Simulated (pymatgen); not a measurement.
# AsClF₈: X-ray and neutron lines compared

AsClF₈, monoclinic, space group C2/c (No. 15), with a = 8.140 Å, b = 7.792 Å, c = 9.958 Å and β = 113.8° (computed by DFT). Both patterns were computed from this one structure by kinematic theory, for Cu Kα₁ radiation (1.5406 Å) and neutrons of 2.41 Å (nuclear scattering alone). The axis Q = 4π sin θ/λ doesn’t depend on the wavelength, so lines of the same planes stand at the same place.

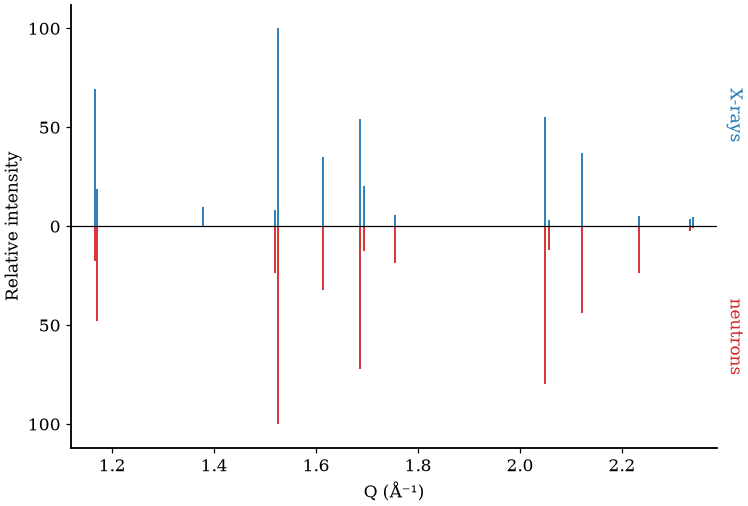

(112̄), at d = 4.120 Å, is the strongest line with both in the range shown. (111̄) goes from 19 % with X-rays to 48 % with neutrons. (110) goes from 69 % with X-rays to 17 % with neutrons. X-rays scatter from electrons, so As with 33 of them outweighs F with 9, and the atoms' scattering falls off towards high Q. Neutrons scatter from nuclei, without such a fall-off, and with scattering lengths that have nothing to do with the number of electrons: 6.6 fm for As, 9.6 fm for Cl and 5.7 fm for F. Both patterns are scaled to their strongest line in the range shown; lines under about 2 % are missing. Whether AsClF₈ takes this structure at room conditions isn't tested here.

What the underlying runs cost (pymatgen, AsClF8), all on 1 thread of Arm Neoverse V2, shared host:

| run | wall time |
| --- | --- |
| X-ray powder pattern | 1.2 s |
| neutron powder pattern | 1.2 s |
